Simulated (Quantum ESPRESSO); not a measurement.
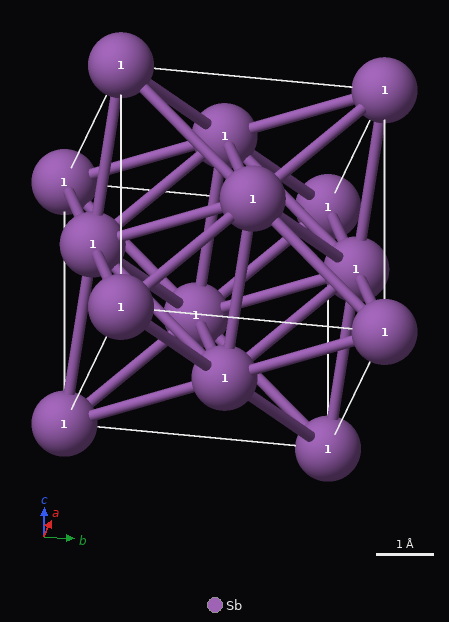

The structure (ball-and-stick view of the cell 4 times as large as that of the calculation, set on its symmetry axes, seen at an oblique angle; atoms are numbered from 1 in the order of the input). Near neighbours in the crystal (not all of them lie inside the picture): Sb has 12 Sb at 3.35 Å.

Run report: Sb, band-structure run

- system: Sb (Fm-3m, 1 atom in the cell)
- method: Kohn-Sham DFT of a periodic cell, r2SCAN, SG15 PBE 1.2, no spin polarisation (Quantum ESPRESSO 7.5)

The structure derives from a Materials Project entry.

Log
```
This program is part of the open-source Quantum ESPRESSO suite
     for quantum simulation of materials; please cite
         "P. Giannozzi et al., J. Phys.:Condens. Matter 21 395502 (2009);
         "P. Giannozzi et al., J. Phys.:Condens. Matter 29 465901 (2017);
         "P. Giannozzi et al., J. Chem. Phys. 152 154105 (2020);
          URL
     in publications or presentations arising from this work. More details at

     IMPORTANT: XC functional enforced from input :
     Exchange-correlation= R2SCAN
                           (   0   0   0   0   0 497 498)
     Any further DFT definition will be discarded
     Please, verify this is what you really want

     K-points division:     npool     =       2
     Subspace diagonalization in iterative solution of the eigenvalue problem:
     a serial algorithm will be used

     G-vector sticks info
     --------------------
     sticks:   dense  smooth     PW     G-vecs:    dense   smooth      PW
     Sum         769     769    253                14211    14211    2565

     Using Slab Decomposition

     bravais-lattice index     =            0
     lattice parameter (alat)  =       6.3371  a.u.
     unit-cell volume          =     179.9511 (a.u.)^3
     number of atoms/cell      =            1
     number of atomic types    =            1
     number of electrons       =        15.00
     number of Kohn-Sham states=           13
     kinetic-energy cutoff     =      70.0000  Ry
     charge density cutoff     =     280.0000  Ry
     scf convergence threshold =      1.0E-08
     mixing beta               =       0.5000
     number of iterations used =            8  plain     mixing
     Exchange-correlation= R2SCAN
                           (   0   0   0   0   0 497 498)

     celldm(1)=   6.337089  celldm(2)=   0.000000  celldm(3)=   0.000000
     celldm(4)=   0.000000  celldm(5)=   0.000000  celldm(6)=   0.000000

     crystal axes: (cart. coord. in units of alat)
               a(1) = (   0.000000   0.707107   0.707107 )
               a(2) = (   0.707107   0.000000   0.707107 )
               a(3) = (   0.707107   0.707107   0.000000 )

     reciprocal axes: (cart. coord. in units 2 pi/alat)
               b(1) = ( -0.707107  0.707107  0.707107 )
               b(2) = (  0.707107 -0.707107  0.707107 )
               b(3) = (  0.707107  0.707107 -0.707107 )

     PseudoPot. # 1 for Sb read from file:
     Sb_ONCV_PBE-1.2.upf
     Pseudo is Norm-conserving, Zval = 15.0
     Generated using ONCVPSP code by D. R. Hamann
     Using radial grid of  602 points,  6 beta functions with:
                l(1) =   0
                l(2) =   0
                l(3) =   1
                l(4) =   1
                l(5) =   2
                l(6) =   2

     atomic species   valence    mass     pseudopotential
     Sb               15.00   121.76000     Sb( 1.00)

     No symmetry found

   Cartesian axes

     site n.     atom                  positions (alat units)
         1        Sb     tau(   1) = (   0.0000000   0.0000000   0.0000000  )

     number of k points=   260  Fermi-Dirac smearing, width (Ry)=  0.0037

     Number of k-points >= 100: set verbosity='high' to print them.

     Dense  grid:    14211 G-vectors     FFT dimensions: (  36,  36,  36)

     WARNING: libxc functional with ID  497 depends
      on external parameters: check the user_guide of
      QE if you need to modify them or to check their
      default values.

     WARNING: libxc functional with ID  498 depends
      on external parameters: check the user_guide of
      QE if you need to modify them or to check their
      default values.

     Initial potential from superposition of free atoms

     starting charge      14.9401, renormalised to      15.0000
     Starting wfcs are random

     Self-consistent Calculation

     iteration #  1     ecut=    70.00 Ry     beta= 0.50
     Davidson diagonalization with overlap
     ethr =  1.00E-02,  avg # of iterations =  8.5

     total energy              =    -140.25830847 Ry
     estimated scf accuracy    <      14.41614098 Ry

     iteration #  2     ecut=    70.00 Ry     beta= 0.50
     Davidson diagonalization with overlap
     ethr =  1.00E-02,  avg # of iterations =  1.0

     total energy              =    -140.34147595 Ry
     estimated scf accuracy    <       4.19317372 Ry

     iteration #  3     ecut=    70.00 Ry     beta= 0.50
     Davidson diagonalization with overlap
     ethr =  1.00E-02,  avg # of iterations =  1.0

     total energy              =    -140.34449288 Ry
     estimated scf accuracy    <       0.02067869 Ry

     iteration #  4     ecut=    70.00 Ry     beta= 0.50
     Davidson diagonalization with overlap
     ethr =  1.38E-04,  avg # of iterations =  2.9

     total energy              =    -140.34459345 Ry
     estimated scf accuracy    <       0.00017489 Ry

     iteration #  5     ecut=    70.00 Ry     beta= 0.50
     Davidson diagonalization with overlap
     ethr =  1.17E-06,  avg # of iterations =  5.2

     total energy              =    -140.34461053 Ry
     estimated scf accuracy    <       0.00004195 Ry

     iteration #  6     ecut=    70.00 Ry     beta= 0.50
     Davidson diagonalization with overlap
     ethr =  2.80E-07,  avg # of iterations =  1.0

     total energy              =    -140.34461125 Ry
     estimated scf accuracy    <       0.00000012 Ry

     iteration #  7     ecut=    70.00 Ry     beta= 0.50
     Davidson diagonalization with overlap
     ethr =  8.14E-10,  avg # of iterations =  2.7

     total energy              =    -140.34461132 Ry
     estimated scf accuracy    <       0.00000007 Ry

     iteration #  8     ecut=    70.00 Ry     beta= 0.50
     Davidson diagonalization with overlap
     ethr =  4.51E-10,  avg # of iterations =  1.0

     End of self-consistent calculation

     Number of k-points >= 100: set verbosity='high' to print the bands.

     the Fermi energy is    14.0707 ev

!    total energy              =    -140.34461132 Ry
     estimated scf accuracy    <          1.4E-09 Ry
     smearing contrib. (-TS)   =      -0.00047129 Ry
     internal energy E=F+TS    =    -140.34414003 Ry

     The total energy is F=E-TS. E is the sum of the following terms:
     one-electron contribution =     -33.21141885 Ry
     hartree contribution      =      23.21125439 Ry
     xc contribution           =     -15.23638680 Ry
     ewald contribution        =    -115.10758876 Ry

     convergence has been achieved in   8 iterations

     Forces acting on atoms (cartesian axes, Ry/au):

     atom    1 type  1   force =     0.00000000    0.00000000    0.00000000

     Total force =     0.000000     Total SCF correction =     0.000006

     Computing stress (Cartesian axis) and pressure

          total   stress  (Ry/bohr**3)                   (kbar)     P=        5.16
   0.00003505  -0.00000000  -0.00000001            5.16       -0.00       -0.00
  -0.00000000   0.00003504   0.00000000           -0.00        5.16        0.00
  -0.00000001   0.00000000   0.00003504           -0.00        0.00        5.15

=------------------------------------------------------------------------------=
   JOB DONE.
=------------------------------------------------------------------------------=
```

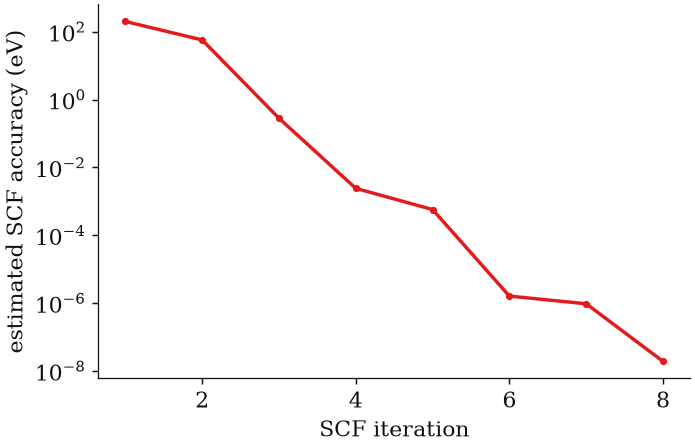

Convergence of the self-consistent field: estimated SCF accuracy against the iteration. The field takes 8 iterations in all.

This output came from the following input.

Input file
```
&CONTROL
  calculation = 'scf'
  prefix = 'pwscf'
  outdir = './tmp'
  pseudo_dir = './pseudo'
  tprnfor = .true.
  tstress = .true.
  disk_io = 'low'
/
&SYSTEM
  ibrav = 0
  nat = 1
  ntyp = 1
  ecutwfc = 70
  nbnd = 13
  input_dft = 'r2scan'
  occupations = 'smearing'
  smearing = 'fd'
  degauss = 0.00367493
  nosym = .true.
/
&ELECTRONS
  conv_thr = 1d-08
  electron_maxstep = 120
  mixing_beta = 0.5
/
ATOMIC_SPECIES
Sb   121.7600 Sb_ONCV_PBE-1.2.upf
CELL_PARAMETERS angstrom
   0.0000000000    2.3712425216    2.3712425216
   2.3712425216    0.0000000000    2.3712425216
   2.3712425216    2.3712425216    0.0000000000
ATOMIC_POSITIONS crystal
Sb     0.0000000000    0.0000000000    0.0000000000
K_POINTS automatic
8 8 8 0 0 0
```

File bands.in
```
&CONTROL
  calculation = 'bands'
  prefix = 'pwscf'
  outdir = './tmp'
  pseudo_dir = './pseudo'
  disk_io = 'low'
  verbosity = 'high'
/
&SYSTEM
  ibrav = 0
  nat = 1
  ntyp = 1
  ecutwfc = 70
  nbnd = 13
  input_dft = 'r2scan'
  occupations = 'smearing'
  smearing = 'fd'
  degauss = 0.00367493
  nosym = .true.
/
&ELECTRONS
  conv_thr = 1d-08
  electron_maxstep = 120
  mixing_beta = 0.5
  diago_full_acc = .true.
  startingwfc = 'random'
/
ATOMIC_SPECIES
Sb   121.7600 Sb_ONCV_PBE-1.2.upf
CELL_PARAMETERS angstrom
   0.0000000000    2.3712425216    2.3712425216
   2.3712425216    0.0000000000    2.3712425216
   2.3712425216    2.3712425216    0.0000000000
ATOMIC_POSITIONS crystal
Sb     0.0000000000    0.0000000000    0.0000000000
K_POINTS crystal
60
 0.0000000000  0.0000000000  0.0000000000 1
 0.0625000000  0.0000000000  0.0625000000 1
 0.1250000000  0.0000000000  0.1250000000 1
 0.1875000000  0.0000000000  0.1875000000 1
 0.2500000000  0.0000000000  0.2500000000 1
 0.3125000000  0.0000000000  0.3125000000 1
 0.3750000000  0.0000000000  0.3750000000 1
 0.4375000000  0.0000000000  0.4375000000 1
 0.5000000000  0.0000000000  0.5000000000 1
 0.5000000000  0.0625000000  0.5625000000 1
 0.5000000000  0.1250000000  0.6250000000 1
 0.5000000000  0.1875000000  0.6875000000 1
 0.5000000000  0.2500000000  0.7500000000 1
 0.4375000000  0.3125000000  0.7500000000 1
 0.3750000000  0.3750000000  0.7500000000 1
 0.3375000000  0.3375000000  0.6750000000 1
 0.3000000000  0.3000000000  0.6000000000 1
 0.2625000000  0.2625000000  0.5250000000 1
 0.2250000000  0.2250000000  0.4500000000 1
 0.1875000000  0.1875000000  0.3750000000 1
 0.1500000000  0.1500000000  0.3000000000 1
 0.1125000000  0.1125000000  0.2250000000 1
 0.0750000000  0.0750000000  0.1500000000 1
 0.0375000000  0.0375000000  0.0750000000 1
 0.0000000000  0.0000000000  0.0000000000 1
 0.0625000000  0.0625000000  0.0625000000 1
 0.1250000000  0.1250000000  0.1250000000 1
 0.1875000000  0.1875000000  0.1875000000 1
 0.2500000000  0.2500000000  0.2500000000 1
 0.3125000000  0.3125000000  0.3125000000 1
 0.3750000000  0.3750000000  0.3750000000 1
 0.4375000000  0.4375000000  0.4375000000 1
 0.5000000000  0.5000000000  0.5000000000 1
 0.5250000000  0.4500000000  0.5250000000 1
 0.5500000000  0.4000000000  0.5500000000 1
 0.5750000000  0.3500000000  0.5750000000 1
 0.6000000000  0.3000000000  0.6000000000 1
 0.6250000000  0.2500000000  0.6250000000 1
 0.5833333333  0.2500000000  0.6666666667 1
 0.5416666667  0.2500000000  0.7083333333 1
 0.5000000000  0.2500000000  0.7500000000 1
 0.5000000000  0.2857142857  0.7142857143 1
 0.5000000000  0.3214285714  0.6785714286 1
 0.5000000000  0.3571428571  0.6428571429 1
 0.5000000000  0.3928571429  0.6071428571 1
 0.5000000000  0.4285714286  0.5714285714 1
 0.5000000000  0.4642857143  0.5357142857 1
 0.5000000000  0.5000000000  0.5000000000 1
 0.4821428571  0.4821428571  0.5357142857 1
 0.4642857143  0.4642857143  0.5714285714 1
 0.4464285714  0.4464285714  0.6071428571 1
 0.4285714286  0.4285714286  0.6428571429 1
 0.4107142857  0.4107142857  0.6785714286 1
 0.3928571429  0.3928571429  0.7142857143 1
 0.3750000000  0.3750000000  0.7500000000 1
 0.6250000000  0.2500000000  0.6250000000 1
 0.5937500000  0.1875000000  0.5937500000 1
 0.5625000000  0.1250000000  0.5625000000 1
 0.5312500000  0.0625000000  0.5312500000 1
 0.5000000000  0.0000000000  0.5000000000 1
```

Run as:
```bash
OMP_NUM_THREADS=1 mpirun -n 2 pw.x -nk 2 -in pw.in > pw.out
OMP_NUM_THREADS=1 mpirun -n 2 pw.x -nk 2 -in bands.in > bands.out
```

Summary

```json
{"quantity": "outcome", "value": "converged"}
{"quantity": "space group (tolerance 0.01 Å)", "value": "Fm-3m (225)"}
{"quantity": "electrons treated", "value": "15"}
{"quantity": "free energy", "value": "−1909.4857 eV"}
{"quantity": "Fermi energy of the self-consistent step", "value": "14.071 eV"}
{"quantity": "gap on the k-point mesh", "value": "none (metallic)"}
{"quantity": "pressure", "value": "0.52 GPa"}
{"quantity": "largest force (length of the vector)", "value": "under 0.001 eV/Å"}
{"quantity": "hardware", "value": "2 threads of Intel Xeon (Granite Rapids), 32 GiB of memory available, shared host"}
{"quantity": "wall time", "value": "89 s (CPU time 3 min)"}
{"quantity": "peak memory", "value": "0.22 GiB"}
```

Remarks

Further notes kept with the run: potentials made for another functional. Points of doubt noted for this run: potentials made for another functional.
